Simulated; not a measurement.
# Relaxation around Sc on the Mg site in MgSc₂S₄

Sc on the Mg site in MgSc₂S₄, a crystal with space group Fd3̄m: neutral, in a supercell of 56 atoms whose total spin moment was set to 1 μB. The atoms were relaxed with PBEsol.

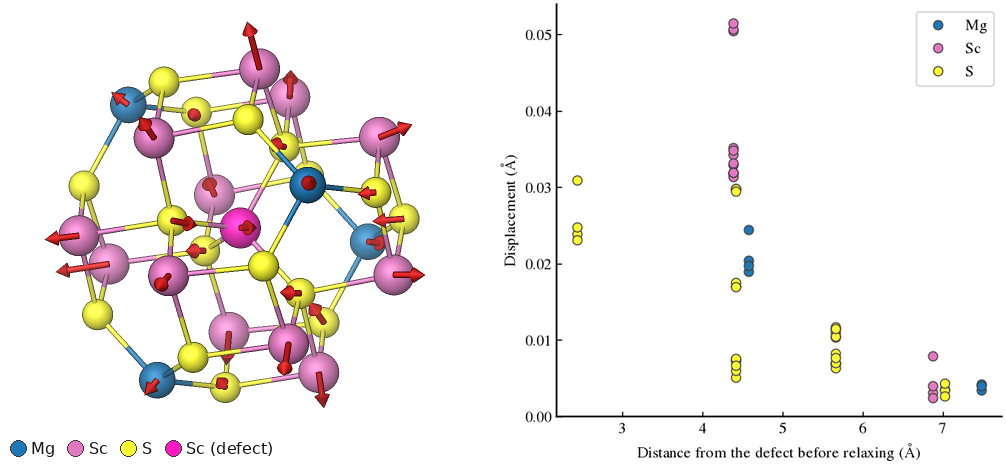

Left: the surroundings of the defect before relaxing, with arrows 29 times as long as the displacements. Right: how far each other atom moves.

The nearest neighbours of the Sc atom are four S. Their distance from it shrinks from 2.44 to 2.43 Å on average. Most of their motion is sideways. The largest displacement of another atom is 0.05 Å; beyond 5.3 Å, half the shortest distance between a defect and its periodic image, no atom moves by more than 0.02 Å.

Measured cost: 2.2 min on 4 threads of Arm Neoverse V2, shared host (relaxation of atoms, PBEsol, spin-polarised, Mg7Sc17S32, 56 atoms, k-mesh 1×1×1, cutoff 420 eV).
